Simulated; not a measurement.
# Relaxation around I on the S site in CdS

I on the S site in CdS, a crystal with space group P6₃mc: charge state −1, in a supercell of 72 atoms. The atoms were relaxed with r²SCAN.

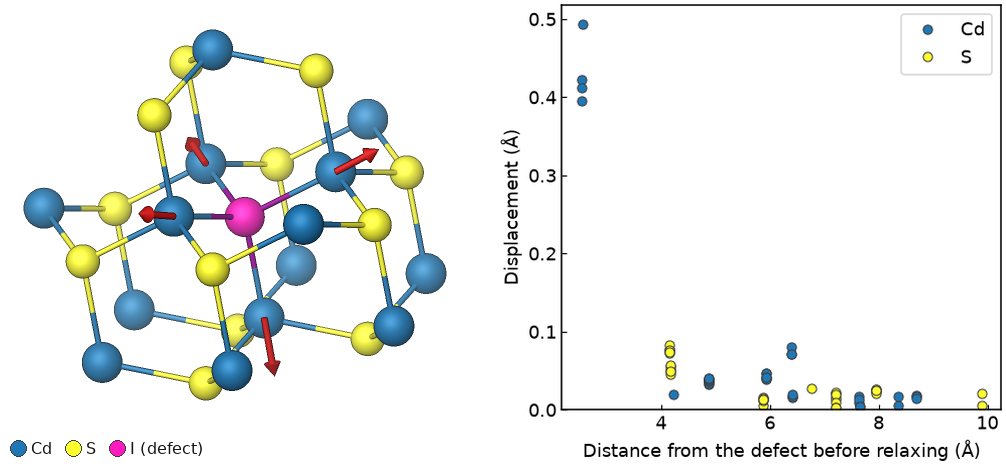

Left: the surroundings of the defect before relaxing, with arrows 3 times as long as the displacements. Right: how far each other atom moves.

The nearest neighbours of the I atom are four Cd. Their distance from it grows from 2.55 to 2.98 Å on average. The largest displacement of another atom is 0.49 Å; beyond 6.2 Å, half the shortest distance between a defect and its periodic image, no atom moves by more than 0.09 Å.

Measured cost: 12 s on 1 × NVIDIA GB200 (shared by up to 2 runs) with 32 threads of Arm Neoverse V2, shared host (relaxation of atoms, r2SCAN, Cd36S35I, 72 atoms, charge -1, k-mesh 1×1×1, cutoff 500 eV).
